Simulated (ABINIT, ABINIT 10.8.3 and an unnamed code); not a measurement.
**Do two plane-wave codes agree on MgO (P6_3/mmc)?**

Wanted: a cross-check of GW on MgO (P6_3/mmc) between programs and kinds of potentials.

Calculated with ABINIT 10.8.3 and the unnamed code; LDA and many-body steps on it, plane waves.

**1. Starting point**

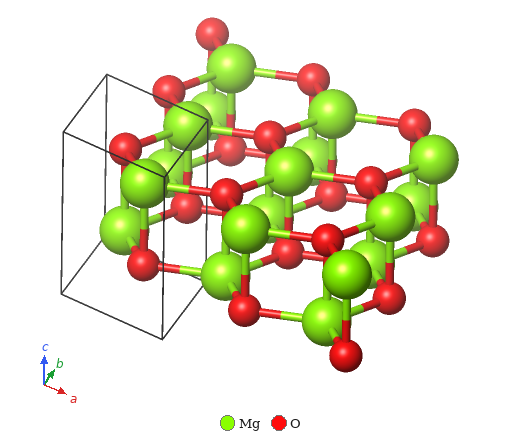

The starting structure, seen slightly off an axis (magnesium green, oxygen red). 3×3×1 cells are drawn.

The cell and positions are those that the Materials Project relaxed with its own functionals (PBE, PBE+U or r2SCAN), kept fixed. This is not the form that MgO usually takes at ambient conditions.

**2. Empty states on the mesh, 3×3×4 mesh, 95 bands**

This step: ABINIT 10.8.3; DFT, LDA, plane waves, norm-conserving pseudopotentials.

The sums over transitions need many empty states on a uniform mesh; this step solves for them.

run.abi

```
acell 3*1.0 Angstrom
rprim 
  3.486377862706 0.000000000024 0.000000000000
  -1.743188931373 3.019291796283 0.000000000000
  0.000000000000 0.000000000000 4.178041220000
ntypat 2
znucl 12 8
natom 4
typat 1 1 2 2
xred 
  0.666666666667 0.333333333333 0.750000000000
  0.333333333333 0.666666666667 0.250000000000
  0.666666666667 0.333333333333 0.250000000000
  0.333333333333 0.666666666667 0.750000000000
pp_dirpath "pseudos"
pseudos "Mg.upf, O.upf"
ecut 38
ngkpt 3 3 4
nshiftk 1
shiftk 0 0 0
kptopt 1
chksymbreak 0
irdden 1
istwfk *1
nband 95
prtvol 0
optdriver 6
gwr_task "HDIAGO"
paral_kgb 0
occopt 1
indata_prefix "in"
outdata_prefix "out"
tmpdata_prefix "tmp"
```

Run with:

```
$ OMP_NUM_THREADS=1 mpirun -n 4 abinit run.abi > log
```

What it wrote:

```text
.Version 10.8.3 of ABINIT. v10.8.2 released Aug 2026.

 Symmetries : space group P6_3/m m c (#194); Bravais hP (primitive hexag.)
[... echo of the input left out ...]
== DATASET  1 ==================================================================
-   mpi_nproc: 4, omp_nthreads: 1 (-1 if OMP is not activated)

--- !DatasetInfo
iteration_state: {dtset: 1, }
dimensions: {natom: 4, nkpt: 9, mband: 95, nsppol: 1, nspinor: 1, nspden: 1, mpw: 3333, }
cutoff_energies: {ecut:  38.0, pawecutdg:  -1.0, }
[...]
Direct band gap semiconductor
 Fundamental gap:     3.366 (eV)
   VBM:     2.920 (eV) at k: [ 0.0000E+00,  0.0000E+00,  0.0000E+00]
   CBM:     6.286 (eV) at k: [ 0.0000E+00,  0.0000E+00,  0.0000E+00]
 Direct gap:         3.366 (eV) at k: [ 0.0000E+00,  0.0000E+00,  0.0000E+00]

== END DATASET(S) ==============================================================
================================================================================

 -outvars: echo values of variables after computation  --------
           etotal      0.0000000000E+00
            nband          95
             nkpt           9
          spgroup         194
 [... the other variables as echoed above ...]

 Calculation completed.
```

Run time: 80 s. Hardware: 4 MPI ranks of Arm Neoverse V1, shared host; peak memory 2.6 GiB.

Numbers from this step:

```
gap                                                           : 3.366 eV
k of the valence top                                          : 0, 0, 0
k of the conduction bottom                                    : 0, 0, 0
least direct gap                                              : 3.366 eV
k points computed                                             : 9
lowest point of the top converged band, above the valence top : 69.3419 eV
```

On this mesh the gap is 3.366 eV.

The density comes from a self-consistent run that is not shown.

**3. Screening, 3×3×4 mesh, 45 bands, screening to 114.3 eV**

The RPA dielectric matrix is built and inverted for each q.

This step: RPA screening on LDA, plane waves, norm-conserving pseudopotentials.

run.abi: that of step 2 with these lines changed.

```diff
@@ -22,10 +22,11 @@
 chksymbreak 0
-irdden 1
 istwfk *1
-nband 95
-prtvol 0
-optdriver 6
-gwr_task "HDIAGO"
-paral_kgb 0
 occopt 1
+irdwfk 1
+optdriver 3
+nband 45
+ecuteps 4.2
+inclvkb 2
+awtr 1
+symchi 1
 indata_prefix "in"
```

What it wrote:

```text
.Version 10.8.3 of ABINIT. v10.8.2 released Aug 2026.

 Symmetries : space group P6_3/m m c (#194); Bravais hP (primitive hexag.)
[... echo of the input left out ...]
== DATASET  1 ==================================================================
-   mpi_nproc: 4, omp_nthreads: 1 (-1 if OMP is not activated)

--- !DatasetInfo
iteration_state: {dtset: 1, }
dimensions: {natom: 4, nkpt: 9, mband: 45, nsppol: 1, nspinor: 1, nspden: 1, mpw: 3333, }
cutoff_energies: {ecut:  38.0, pawecutdg:  -1.0, }
electrons: {nelect:   3.20000000E+01, charge:   0.00000000E+00, occopt:   1.00000000E+00, tsmear:   1.00000000E-02, }

 SCREENING: Calculation of the susceptibility and dielectric matrices

 Based on a program developped by R.W. Godby, V. Olevano, G. Onida, and L. Reining.
 Incorporated in ABINIT by V. Olevano, G.-M. Rignanese, and M. Torrent.
.Using double precision arithmetic ; gwpc =  8

[... cell and pseudopotentials left out ...]
--------------------------------------------------------------------------------

 ==== K-mesh for the wavefunctions ====
 Number of points in the irreducible wedge :     9
[... list of points left out ...]
 Together with 24 symmetry operations and time-reversal symmetry
 yields    36 points in the full Brillouin Zone.

 ==== Q-mesh for the screening function ====
 Number of points in the irreducible wedge :     9
[... list of points left out ...]
 Together with 24 symmetry operations and time-reversal symmetry
 yields    36 points in the full Brillouin Zone.

 setmesh: FFT mesh size selected  =    24x   24x   30
          total number of points  =        17280

 vcoul_init : cutoff-mode = AUXILIARY_FUNCTION
 q-points for optical limit:   1
     1)      0.000010    0.000020    0.000030

- screening: taking advantage of time-reversal symmetry
- Maximum band index for partially occupied states nbvw = 16
- Remaining bands to be divided among processors   nbcw = 29
- Number of bands treated by each node ~7

 Number of electrons calculated from density =   32.0000; Expected =   32.0000
 average of density, n =  0.107820
 r_s =    1.3034
 omega_plasma =   31.6742 [eV]

 calculating chi0 at frequencies [eV] :
  1    0.000000E+00    0.000000E+00
  2    0.000000E+00    3.167424E+01

--------------------------------------------------------------------------------
  q-point number  1        q = ( 0.000000, 0.000000, 0.000000) [r.l.u.]
--------------------------------------------------------------------------------
[... chi0 elements left out ...]
 For q-point:  0.000010 0.000020 0.000030
  dielectric constant =   2.9814
  dielectric constant without local fields =   3.1878

  Average fulfillment of the sum rule on Im[epsilon] for q-point    1 :     26.77  [%]
[... wings left out ...]
  q-point number  2        q = ( 0.333333, 0.000000, 0.000000) [r.l.u.]
--------------------------------------------------------------------------------
[... chi0 elements left out ...]
  Average fulfillment of the sum rule on Im[epsilon] for q-point    2 :     36.00  [%]

 [... 7 further q-points ...]
```

It took 9.5 s on 4 MPI ranks; peak memory 0.58 GiB; 38 s of CPU time.

This step gave:

| Property | Result |
| --- | --- |
| ε∞ with local fields, on this mesh, along the program's q direction | 2.981 |
| the same without local fields | 3.188 |
| plasma frequency | 31.67 eV |
| plane waves in the screening matrix | 109 |

Local fields lower ε∞ by 6 %. On a Γ-centred mesh this coarse the value itself is usually too large, while a short band sum pulls it down.

**4. ABINIT, norm-conserving, Godby-Needs plasmon pole**

The self-energy is evaluated for the states that the input lists, and the levels follow from it, in one-shot runs by the linearised quasiparticle equation.

This step: G0W0 on LDA, plane waves, norm-conserving pseudopotentials.

run.abi: that of step 3 with these lines changed.

```diff
@@ -25,8 +25,15 @@
 irdwfk 1
-optdriver 3
+optdriver 4
 nband 45
+gwcalctyp 0
+ecutsigx 38
+symsigma 1
+nkptgw 1
+kptgw 
+  0.0000000000 0.0000000000 0.0000000000
+bdgw 
+  14 18
 ecuteps 4.2
-inclvkb 2
-awtr 1
-symchi 1
+irdscr 1
+ppmodel 1
 indata_prefix "in"
```

What it wrote:

```text
.Version 10.8.3 of ABINIT. v10.8.2 released Aug 2026.

 Symmetries : space group P6_3/m m c (#194); Bravais hP (primitive hexag.)
[... echo of the input left out ...]
== DATASET  1 ==================================================================
-   mpi_nproc: 4, omp_nthreads: 1 (-1 if OMP is not activated)

--- !DatasetInfo
iteration_state: {dtset: 1, }
dimensions: {natom: 4, nkpt: 9, mband: 45, nsppol: 1, nspinor: 1, nspden: 1, mpw: 3333, }
cutoff_energies: {ecut:  38.0, pawecutdg:  -1.0, }
electrons: {nelect:   3.20000000E+01, charge:   0.00000000E+00, occopt:   1.00000000E+00, tsmear:   1.00000000E-02, }

 SIGMA: Calculation of the GW corrections

 Based on a program developped by R.W. Godby, V. Olevano, G. Onida, and L. Reining.
 Incorporated in ABINIT by V. Olevano, G.-M. Rignanese, and M. Torrent.
.Using double precision arithmetic ; gwpc =  8

[... cell and pseudopotentials left out ...]
--------------------------------------------------------------------------------

 ==== K-mesh for the wavefunctions ====
 Number of points in the irreducible wedge :     9
[... list of points left out ...]
 Together with 24 symmetry operations and time-reversal symmetry
 yields    36 points in the full Brillouin Zone.

 ==== Q-mesh for screening function ====
 Number of points in the irreducible wedge :     9
[... list of points left out ...]
 Together with 24 symmetry operations and time-reversal symmetry
 yields    36 points in the full Brillouin Zone.

 vcoul_init : cutoff-mode = AUXILIARY_FUNCTION
 q-points for optical limit:   1
     1)      0.000010    0.000020    0.000030
 setmesh: FFT mesh size selected  =    36x   36x   48
          total number of points  =        62208

 Number of electrons calculated from density =   32.0000; Expected =   32.0000
 average of density, n =  0.107820
 r_s =    1.3034
 omega_plasma =   31.6742 [eV]

 === KS Band Gaps ===
  >>>> For spin  1
   Minimum direct gap =   3.3664 [eV], located at k-point      :   0.0000  0.0000  0.0000
   Fundamental gap    =   3.3664 [eV], Top of valence bands at :   0.0000  0.0000  0.0000
                                       Bottom of conduction at :   0.0000  0.0000  0.0000
 SIGMA fundamental parameters:
 PLASMON POLE MODEL  1
 number of plane-waves for SigmaX                 3327
 number of plane-waves for SigmaC and W            109
 number of plane-waves for wavefunctions          3327
 number of bands                                    45
 number of independent spin polarizations            1
 number of spinorial components                      1
 number of k-points in IBZ                           9
 number of q-points in IBZ                           9
 number of symmetry operations                      24
 number of k-points in BZ                           36
 number of q-points in BZ                           36
 number of frequencies for dSigma/dE                 9
 frequency step for dSigma/dE [eV]                0.25
 number of omega for Sigma on real axis              0
 max omega for Sigma on real axis  [eV]           0.00
 zcut for avoiding poles [eV]                     0.10

 EPSILON^-1 parameters (SCR file):
 dimension of the eps^-1 matrix on file            109
 dimension of the eps^-1 matrix used               109
 number of plane-waves for wavefunctions          3327
 number of bands                                    45
 number of q-points in IBZ                           9
 number of frequencies                               2
 number of real frequencies                          1
 number of imag frequencies                          1

 matrix elements of self-energy operator (all in [eV])

 Perturbative Calculation

--- !SelfEnergy_ee
iteration_state: {dtset: 1, }
kpoint     : [   0.000,    0.000,    0.000, ]
spin       : 1
KS_gap     :    3.366
QP_gap     :    5.530
Delta_QP_KS:    2.163
data: !SigmaeeData |
     Band     E0 <VxcDFT>   SigX SigC(E0)      Z dSigC/dE  Sig(E)    E-E0       E
       14   2.123 -18.920 -24.451   4.478   0.801  -0.249 -19.763  -0.843   1.280
       15   2.123 -18.920 -24.451   4.478   0.801  -0.249 -19.763  -0.843   1.280
       16   2.920 -19.927 -25.206   4.413   0.804  -0.244 -20.623  -0.696   2.224
       17   6.286 -11.373  -6.894  -2.773   0.859  -0.164  -9.907   1.467   7.753
       18  12.186 -10.863  -5.032  -3.418   0.865  -0.156  -8.776   2.086  14.273

== END DATASET(S) ==============================================================
================================================================================

 -outvars: echo values of variables after computation  --------
           etotal      0.0000000000E+00
            nband          45
             nkpt           9
          spgroup         194
 [... the other variables as echoed above ...]

 Calculation completed.
```

The job ended after 2.7 s (4 MPI ranks; peak memory 0.15 GiB; 11 s of CPU time).

Numbers from this step:

| Item | Value |
| --- | --- |
| G0W0 gap on the points computed | 5.529 eV |
| starting gap on the mesh | 3.366 eV |
| k of the valence top | 0, 0, 0 |
| k of the conduction bottom | 0, 0, 0 |
| Z at the valence top | 0.804 |
| Z at the conduction bottom | 0.859 |
| least direct G0W0 gap on the computed points | 5.529 eV |

The gap on the mesh goes from 3.37 eV to 5.53 eV, a correction of +2.16 eV.

**5. Screening, 3×3×4 mesh, 45 bands, screening to 114.3 eV**

This step: RPA screening on LDA, plane waves, norm-conserving pseudopotentials.

run.abi: that of step 4 with these lines changed.

```diff
@@ -25,15 +25,14 @@
 irdwfk 1
-optdriver 4
+optdriver 3
 nband 45
-gwcalctyp 0
-ecutsigx 38
-symsigma 1
-nkptgw 1
-kptgw 
-  0.0000000000 0.0000000000 0.0000000000
-bdgw 
-  14 18
 ecuteps 4.2
-irdscr 1
-ppmodel 1
+inclvkb 2
+awtr 1
+symchi 1
+gwcalctyp 2
+nfreqre 16
+freqremax 40 eV
+nfreqim 8
+spmeth 1
+nomegasf 120
 indata_prefix "in"
```

What it wrote:

```text
.Version 10.8.3 of ABINIT. v10.8.2 released Aug 2026.

 Symmetries : space group P6_3/m m c (#194); Bravais hP (primitive hexag.)
[... echo of the input left out ...]
== DATASET  1 ==================================================================
-   mpi_nproc: 4, omp_nthreads: 1 (-1 if OMP is not activated)

--- !DatasetInfo
iteration_state: {dtset: 1, }
dimensions: {natom: 4, nkpt: 9, mband: 45, nsppol: 1, nspinor: 1, nspden: 1, mpw: 3333, }
cutoff_energies: {ecut:  38.0, pawecutdg:  -1.0, }
electrons: {nelect:   3.20000000E+01, charge:   0.00000000E+00, occopt:   1.00000000E+00, tsmear:   1.00000000E-02, }

 SCREENING: Calculation of the susceptibility and dielectric matrices

 Based on a program developped by R.W. Godby, V. Olevano, G. Onida, and L. Reining.
 Incorporated in ABINIT by V. Olevano, G.-M. Rignanese, and M. Torrent.
.Using double precision arithmetic ; gwpc =  8

[... cell and pseudopotentials left out ...]
--------------------------------------------------------------------------------

 ==== K-mesh for the wavefunctions ====
 Number of points in the irreducible wedge :     9
[... list of points left out ...]
 Together with 24 symmetry operations and time-reversal symmetry
 yields    36 points in the full Brillouin Zone.

 ==== Q-mesh for the screening function ====
 Number of points in the irreducible wedge :     9
[... list of points left out ...]
 Together with 24 symmetry operations and time-reversal symmetry
 yields    36 points in the full Brillouin Zone.

 setmesh: FFT mesh size selected  =    24x   24x   30
          total number of points  =        17280

 vcoul_init : cutoff-mode = AUXILIARY_FUNCTION
 q-points for optical limit:   1
     1)      0.000010    0.000020    0.000030

- screening: taking advantage of time-reversal symmetry
- Maximum band index for partially occupied states nbvw = 16
- Remaining bands to be divided among processors   nbcw = 29
- Number of bands treated by each node ~7

 Number of electrons calculated from density =   32.0000; Expected =   32.0000
 average of density, n =  0.107820
 r_s =    1.3034
 omega_plasma =   31.6742 [eV]

 calculating chi0 at frequencies [eV] :
  1    0.000000E+00    0.000000E+00
  2    2.666667E+00    0.000000E+00
  3    5.333333E+00    0.000000E+00
[...]
23    0.000000E+00    8.066877E+01
 24    0.000000E+00    1.135825E+02

--------------------------------------------------------------------------------
  q-point number  1        q = ( 0.000000, 0.000000, 0.000000) [r.l.u.]
--------------------------------------------------------------------------------
[... chi0 elements left out ...]
  [... further frequencies ...]

 No. of calculated frequencies >  15, stop printing
 For q-point:  0.000010 0.000020 0.000030
  dielectric constant =   2.9949
  dielectric constant without local fields =   3.2024

  Average fulfillment of the sum rule on Im[epsilon] for q-point    1 :     26.77  [%]
[... wings left out ...]
  q-point number  2        q = ( 0.333333, 0.000000, 0.000000) [r.l.u.]
--------------------------------------------------------------------------------
[... chi0 elements left out ...]
  [... further frequencies ...]

 No. of calculated frequencies >  15, stop printing
  Average fulfillment of the sum rule on Im[epsilon] for q-point    2 :     36.00  [%]

 [... 7 further q-points ...]
```

It took 11 s on 4 MPI ranks; peak memory 0.67 GiB; 44 s of CPU time.

This step gave:

- ε∞ with local fields, on this mesh, along the program's q direction: 2.995
- the same without local fields: 3.202
- plasma frequency: 31.67 eV
- plane waves in the screening matrix: 109

(Part 1 of 2 ends here.)

[Paths, hosts, dates, memory and timing lines, banners, echoed tables and standing remarks are left out of the program output.]

[Logs are printed without paths, hosts, clocks, repeated set-up lines and the standing remarks that a program may print on its own settings, such as how far it seeks lower states.]

[Runs of the session that timed out or met a known fault of the program may be left out.]

[Hosts, paths, dates, database ids (printed as entryN), source tags and the programs' standing remarks are cut or masked in the printed files.]

[G0W0 gaps are taken among the corrected bands and points alone; a level outside them can change the order at an edge.]

[Where the unnamed code stands beside ABINIT at settings called matched, ABINIT's density can come from a denser mesh and the files from another edition; pairs whose starting gaps differed by over 0.03 eV were left out, so agreement reads better than it is.]
